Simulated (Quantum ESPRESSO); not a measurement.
**Collinear magnetic orders of CrAgS2 with Quantum ESPRESSO**

Wanted: the moments of CrAgS2 and the energy of each order that was tried.

Program: Quantum ESPRESSO 7.5. Level of theory: PBEsol with U = 3.5 eV on Cr d (ortho-atomic projectors); plane waves with GBRV 1.5 PBEsol potentials, no spin-orbit coupling. Results are calculated unless marked as measured.

The database entry behind the starting cell differs from later determinations by our own check (c about 0.3 % short), so it need not match the best structure at ambient conditions.

## Step 1: The structure

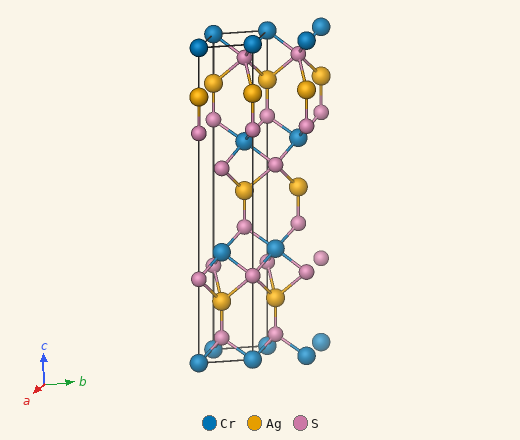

The starting structure, seen slightly off an axis (chromium blue, silver orange, sulfur pink). 1×2×1 cells are drawn. This picture shows the conventional cell, with its axes. Bonds to atoms that aren't drawn are left out. Some periodic images of atoms are drawn too.

The cell comes from the Crystallography Open Database.

## Step 2: Start 1: ferro +

The signs are those of the starting moments on the seeded atoms, the atoms that are given a moment.

The input, pw.in:

```
&CONTROL
  calculation = 'scf'
  prefix = 'pwscf'
  outdir = './tmp'
  pseudo_dir = './pseudo'
  disk_io = 'nowf'
/
&SYSTEM
  ibrav = 0
  celldm(1) = 8
  nat = 4
  ntyp = 3
  ecutwfc = 40
  ecutrho = 280
  nbnd = 33
  occupations = 'smearing'
  smearing = 'fd'
  degauss = 0.00367493
  nspin = 2
  starting_magnetization(1) = 0.2143
  starting_magnetization(2) = 0
  starting_magnetization(3) = 0
/
&ELECTRONS
  conv_thr = 8d-09
  electron_maxstep = 150
  mixing_beta = 0.3
/
ATOMIC_SPECIES
Cr     51.9961 cr_pbesol_v1.5.uspp.F.UPF
Ag    107.8682 ag_pbesol_v1.4.uspp.F.UPF
S      32.0600 s_pbesol_v1.4.uspp.F.UPF
CELL_PARAMETERS alat
   0.4130705092666    0.2384863697119    1.6126450316025
  -0.4130705092666    0.2384863697119    1.6126450316025
   0.0000000000000   -0.4769727394473    1.6126450316025
ATOMIC_POSITIONS crystal
Cr      0.0000000000    0.0000000000    0.0000000000
Ag      0.1560000000    0.1560000000    0.1560000000
S       0.2713000000    0.2713000000    0.2713000000
S       0.7341000000    0.7341000000    0.7341000000
K_POINTS automatic
6 6 6 0 0 0
HUBBARD {ortho-atomic}
U Cr-3d 3.5000
```

The run is started by

```sh
> OMP_NUM_THREADS=1 mpirun -n 4 pw.x -nk 4 -in pw.in > pw.out
```

What it wrote:

```text
Program PWSCF v.7.5 starts

     Message from routine setup:
     using ibrav=0 with symmetry is DISCOURAGED, use correct ibrav instead

     K-points division:     npool     =       4
     Subspace diagonalization in iterative solution of the eigenvalue problem:

     G-vector sticks info
     --------------------
     sticks:   dense  smooth     PW     G-vecs:    dense   smooth      PW
     Sum        1917    1101    361                38649    16617    3167

     Using Slab Decomposition

     bravais-lattice index     =            0
     lattice parameter (alat)  =       8.0000  a.u.
     unit-cell volume          =     488.0314 (a.u.)^3
     number of atoms/cell      =            4
     number of atomic types    =            3
     number of electrons       =        45.00
     number of Kohn-Sham states=           33
     kinetic-energy cutoff     =      40.0000  Ry
     charge density cutoff     =     280.0000  Ry
     scf convergence threshold =      8.0E-09
     mixing beta               =       0.3000
     number of iterations used =            8  plain     mixing
     Exchange-correlation= SLA  PW   PSX  PSC
                           (   1   4  10   8   0   0   0)
     Hubbard projectors: ortho-atomic
     Hubbard parameters of DFT+U (Dudarev formulation) in eV:
     U(Cr-3d) =  3.5000

     Internal variables: lda_plus_u =T, lda_plus_u_kind = 0

     Internal variables: orbital_resolved =F, hub_pot_fix =F, apply_U = F

     celldm(1)=   8.000000  celldm(2)=   0.000000  celldm(3)=   0.000000
     celldm(4)=   0.000000  celldm(5)=   0.000000  celldm(6)=   0.000000

     crystal axes: (cart. coord. in units of alat)
               a(1) = (   0.413071   0.238486   1.612645 )
               a(2) = (  -0.413071   0.238486   1.612645 )
               a(3) = (   0.000000  -0.476973   1.612645 )

     reciprocal axes: (cart. coord. in units 2 pi/alat)
               b(1) = (  1.210447  0.698852  0.206700 )
               b(2) = ( -1.210447  0.698852  0.206700 )
               b(3) = ( -0.000000 -1.397704  0.206700 )

     PseudoPot. # 1 for Cr read from file:
     cr_pbesol_v1.5.uspp.F.UPF
     Pseudo is Ultrasoft + core correction, Zval = 14.0
     Generated by new atomic code, or converted to UPF format
     Using radial grid of  857 points,  6 beta functions with:
                l(1) =   0
                l(2) =   0
                l(3) =   1
                l(4) =   1
                l(5) =   2
                l(6) =   2
     Q(r) pseudized with  8 coefficients,  rinner =    0.950   0.950   0.950
                                                       0.950   0.950

     PseudoPot. # 2 for Ag read from file:
     ag_pbesol_v1.4.uspp.F.UPF
     Pseudo is Ultrasoft + core correction, Zval = 19.0
     Generated by new atomic code, or converted to UPF format
     Using radial grid of  887 points,  6 beta functions with:
                l(1) =   0
                l(2) =   0
                l(3) =   1
                l(4) =   1
                l(5) =   2
                l(6) =   2
     Q(r) pseudized with  6 coefficients,  rinner =    1.300   1.300   1.300
                                                       1.300   1.300

     PseudoPot. # 3 for S  read from file:
     s_pbesol_v1.4.uspp.F.UPF
     Pseudo is Ultrasoft + core correction, Zval =  6.0
     Generated by new atomic code, or converted to UPF format
     Using radial grid of  907 points,  6 beta functions with:
                l(1) =   0
                l(2) =   0
                l(3) =   1
                l(4) =   1
                l(5) =   2
                l(6) =   2
     Q(r) pseudized with  8 coefficients,  rinner =    1.300   1.300   1.300
                                                       1.300   1.300

     atomic species   valence    mass     pseudopotential
     Cr               14.00    51.99610     Cr( 1.00)
     Ag               19.00   107.86820     Ag( 1.00)
     S                 6.00    32.06000     S ( 1.00)

     Starting magnetic structure
     atomic species   magnetization
     Cr              0.214
     Ag              0.000
     S               0.000

      6 Sym. Ops. (no inversion) found

   Cartesian axes

     site n.     atom                  positions (alat units)
         1        Cr     tau(   1) = (   0.0000000   0.0000000   0.0000000  )
         2        Ag     tau(   2) = (   0.0000000  -0.0000000   0.7547179  )
         3        S      tau(   3) = (  -0.0000000  -0.0000000   1.3125318  )
         4        S      tau(   4) = (  -0.0000000  -0.0000000   3.5515282  )

     number of k points=    32  Fermi-Dirac smearing, width (Ry)=  0.0037
                       cart. coord. in units 2pi/alat
        k(    1) = (   0.0000000   0.0000000   0.0000000), wk =   0.0046296
        k(    2) = (  -0.0000000  -0.2329507   0.0344500), wk =   0.0277778
        k(    3) = (  -0.0000000  -0.4659013   0.0688999), wk =   0.0277778
        k(    4) = (   0.0000000   0.6988520  -0.1033499), wk =   0.0138889
        k(    5) = (  -0.2017412  -0.1164753   0.0688999), wk =   0.0277778
        [... 27 further k-points ...]

     Dense  grid:    38649 G-vectors     FFT dimensions: (  72,  72,  72)

     Smooth grid:    16617 G-vectors     FFT dimensions: (  60,  60,  60)

     Check: negative core charge=   -0.000003
     Generating pointlists ...
     new r_m :   0.2325 (alat units)  1.8597 (a.u.) for type    1
     new r_m :   0.2301 (alat units)  1.8408 (a.u.) for type    2
     new r_m :   0.2301 (alat units)  1.8408 (a.u.) for type    3

     Initial potential from superposition of free atoms

     starting charge      43.4999, renormalised to      45.0000

     negative rho (up, down):  6.965E-04 4.465E-04

     STARTING HUBBARD OCCUPATIONS:

     =================== HUBBARD OCCUPATIONS ===================
     ------------------------ ATOM    1 ------------------------
     Tr[ns(  1)] (up, down, total) =   3.40000  0.00000  3.40000
     Atomic magnetic moment for atom   1 =   3.40000
     [... lines left out ...]
     Number of occupied Hubbard levels =    3.4000

     Atomic wfc used for Hubbard projectors are orthogonalized

     Starting wfcs are   31 randomized atomic wfcs +    2 random wfcs

     Self-consistent Calculation

     iteration #  1     ecut=    40.00 Ry     beta= 0.30
     Davidson diagonalization with overlap
     ethr =  1.00E-02,  avg # of iterations =  5.6

     =================== HUBBARD OCCUPATIONS ===================
     ------------------------ ATOM    1 ------------------------
     Tr[ns(  1)] (up, down, total) =   4.82947  3.69870  8.52817
     Atomic magnetic moment for atom   1 =   1.13077
     [... lines left out ...]
     Number of occupied Hubbard levels =    8.5282

     negative rho (up, down):  6.421E-05 1.079E-04

     total energy              =    -496.20905084 Ry
     estimated scf accuracy    <      51.81584821 Ry

     total magnetization       =     1.01 Bohr mag/cell
     absolute magnetization    =     1.69 Bohr mag/cell

     iteration #  2     ecut=    40.00 Ry     beta= 0.30
     Davidson diagonalization with overlap
     ethr =  1.00E-02,  avg # of iterations =  4.2

     negative rho (up, down):  1.181E-04 4.228E-04

     total energy              =    -515.01640491 Ry
     estimated scf accuracy    <      95.08020483 Ry

     total magnetization       =     0.04 Bohr mag/cell
     absolute magnetization    =     0.13 Bohr mag/cell

     iteration #  3     ecut=    40.00 Ry     beta= 0.30
     Davidson diagonalization with overlap
     ethr =  1.00E-02,  avg # of iterations =  4.9

     negative rho (up, down):  2.356E-04 6.894E-04

     total energy              =    -518.66079680 Ry
     estimated scf accuracy    <      16.88256259 Ry

     total magnetization       =     0.20 Bohr mag/cell
     absolute magnetization    =     0.40 Bohr mag/cell

     [... further iterations left out ...]

     iteration # 15     ecut=    40.00 Ry     beta= 0.30
     Davidson diagonalization with overlap
     ethr =  6.48E-09,  avg # of iterations =  1.9

     negative rho (up, down):  0.000E+00 4.027E-03

     total energy              =    -518.95482521 Ry
     estimated scf accuracy    <       0.00000131 Ry

     total magnetization       =     3.00 Bohr mag/cell
     absolute magnetization    =     3.72 Bohr mag/cell

     iteration # 16     ecut=    40.00 Ry     beta= 0.30
     Davidson diagonalization with overlap
     ethr =  2.90E-09,  avg # of iterations =  2.0

     negative rho (up, down):  0.000E+00 4.027E-03

     total energy              =    -518.95482615 Ry
     estimated scf accuracy    <       0.00000012 Ry

     total magnetization       =     3.00 Bohr mag/cell
     absolute magnetization    =     3.73 Bohr mag/cell

     iteration # 17     ecut=    40.00 Ry     beta= 0.30
     Davidson diagonalization with overlap
     ethr =  2.77E-10,  avg # of iterations =  2.5

     negative rho (up, down):  0.000E+00 4.028E-03

     total energy              =    -518.95482621 Ry
     estimated scf accuracy    <       0.00000002 Ry

     total magnetization       =     3.00 Bohr mag/cell
     absolute magnetization    =     3.73 Bohr mag/cell

     iteration # 18     ecut=    40.00 Ry     beta= 0.30
     Davidson diagonalization with overlap
     ethr =  4.39E-11,  avg # of iterations =  3.6

     negative rho (up, down):  0.000E+00 4.028E-03

     Magnetic moment per site  (integrated on atomic sphere of radius R)
     atom   1 (R=0.232)  charge= 11.8375  magn=  2.9442
     atom   2 (R=0.230)  charge= 16.4033  magn= -0.0211
     atom   3 (R=0.230)  charge=  4.0215  magn= -0.1467
     atom   4 (R=0.230)  charge=  3.9905  magn= -0.1067

     End of self-consistent calculation

     =================== HUBBARD OCCUPATIONS ===================
     ------------------------ ATOM    1 ------------------------
     Tr[ns(  1)] (up, down, total) =   3.87197  0.52743  4.39940
     Atomic magnetic moment for atom   1 =   3.34453
     [... lines left out ...]
     Number of occupied Hubbard levels =    4.3994

     [... lines left out ...]
     the Fermi energy is    10.4341 ev

!    total energy              =    -518.95482623 Ry
     estimated scf accuracy    <          6.5E-09 Ry
     smearing contrib. (-TS)   =      -0.00000148 Ry
     internal energy E=F+TS    =    -518.95482475 Ry

     The total energy is F=E-TS. E is the sum of the following terms:
     one-electron contribution =    -283.85662041 Ry
     hartree contribution      =     158.31757164 Ry
     xc contribution           =     -67.82690155 Ry
     ewald contribution        =    -325.71938966 Ry
     Hubbard energy            =       0.13051523 Ry

     total magnetization       =     3.00 Bohr mag/cell
     absolute magnetization    =     3.73 Bohr mag/cell

     convergence has been achieved in  18 iterations

=------------------------------------------------------------------------------=
   JOB DONE.
=------------------------------------------------------------------------------=
```

Wall time 56 s (4 MPI ranks of AMD EPYC 9R14 (Zen 4), shared host); peak memory 0.76 GiB; 3.7 min of CPU time.

Spin moment in the atom's sphere by atom:

```
atom  spin moment in the atom's sphere (μB)
 Cr1                                   2.94
 Ag2                                  -0.02
  S3                                  -0.15
  S4                                  -0.11
```

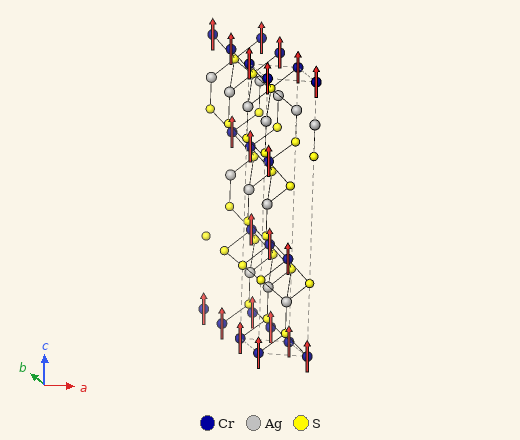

Spin moment in the atom's sphere as arrows, the longest 2.94 μB. Up and down stand for the sign. Arrows give size and sign along the axis of quantisation, drawn up and down the page. Bonds to atoms that aren't drawn are left out. 1×3×1 conventional cells are drawn. Some periodic images of atoms are drawn too.

Read from the output:

* smearing term TS: 2.02e-5 eV
* magnetization: 3 μB
* absolute magnetization: 3.728 μB
* final state: ferromagnetic

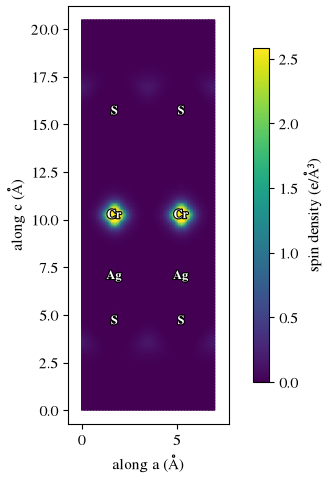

Spin density in the ac plane of the conventional cell at fractional y = 0.000, with atoms of Cr and Ag and S within 0.2 Å of it. The map starts off the cell's origin, so that atoms lie inside it.

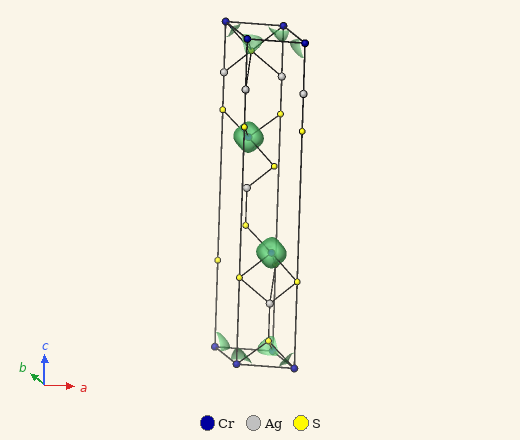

Surface of spin density = 0.23 e/Å³, which holds about 70 % of the integral of its size. Bonds to atoms that aren't drawn are left out.

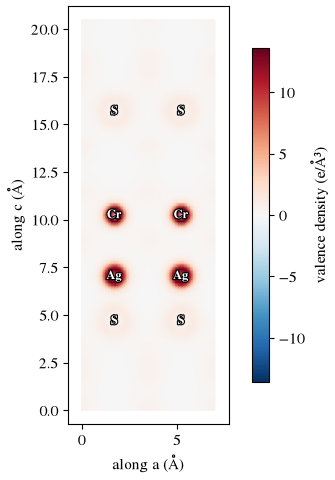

Valence density in the ac plane of the conventional cell at fractional y = 0.000, with atoms of Cr and Ag and S within 0.2 Å of it. It is the smooth field of the valence electrons, not physical close to the nuclei. The map starts off the cell's origin, so that atoms lie inside it.

[end of part 1 of 2]

[Logs and program files are shortened in this print: banners, set-up blocks, solver, clock and traceback lines can be left out without a mark of their own.]

[Logs are printed without paths, hosts, clocks, repeated set-up lines and the standing remarks that a program may print on its own settings, such as how far it seeks lower states.]

[Hosts, paths, dates, database ids (printed as entryN), source tags and the programs' standing remarks are cut or masked in the printed files.]

[Where a cell is said to come from a database of computed structures, the database is the Materials Project.]
